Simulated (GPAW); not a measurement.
A computed Se K-edge spectrum of one site in a crystal of Mo and Se. Method: GPAW, LDA, full core hole (charged cell) in a small cell, dipole transitions, broadening that rises with energy.

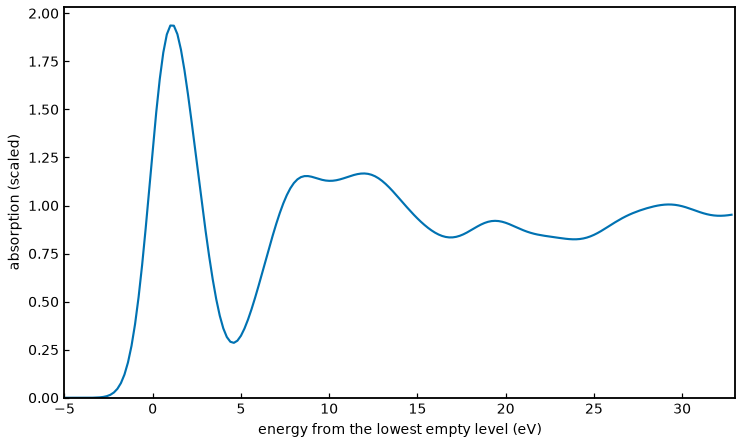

Energy from the lowest empty level; intensity scaled to a mean of 1 over the first 20 eV.

**Question.** Which coordination does this site have?

A K edge sees empty p states; the first features are Se p mixed into the empty d states of the Mo neighbours, and the broad ones above probably into the cations' higher empty bands. It is atom 2 of MoSe2 (R3m), with 3 Mo at 2.49 Å (pyramidal, site symmetry 3m). Its main maxima below 30 eV lie at 1.0 eV (1.94), 12.0 eV (1.17), 19.4 eV (0.92) and 29.2 eV (1.01). A near-edge spectrum doesn't fix the structure by itself; it is matched against candidates. The script folds with a Gaussian, whereas the core hole's own line is a Lorentzian, so the onset is too steep and the first peak too high. The crystal has 2 inequivalent Se sites and not all are shown here, while a measurement adds them all. The holes are only 5.7 Å apart, so the shape is probably not converged with cell size; no larger cell was run here. The structure is a published determination, not relaxed.

Run times and hardware (GPAW, LDA, MoSe2, cutoff 430 eV), all on 4 MPI ranks of Arm Neoverse V2, shared host:

| run | atoms | k-mesh | spectrum's k-mesh | empty bands | core hole | wall time |
| --- | --- | --- | --- | --- | --- | --- |
| SCF | 3 | 9×9×9 | – | – | – | 78 s |
| core-level spectrum | 9 | 4×4×3 | 5×5×4 | 126 | FCH | 2.6 min |

[Hosts, paths, dates, database ids (printed as entryN), source tags and the programs' standing remarks are cut or masked in the printed files.]

[Lists of maxima count a maximum above −3 eV only where it reaches 4 % of the highest in the window and stands out from its surroundings by 2 % of it (1.5 % where it reaches 55 %); shoulders and weaker maxima are passed over, and of the rest the first, up to two pre-edge ones and the few strongest are named.]
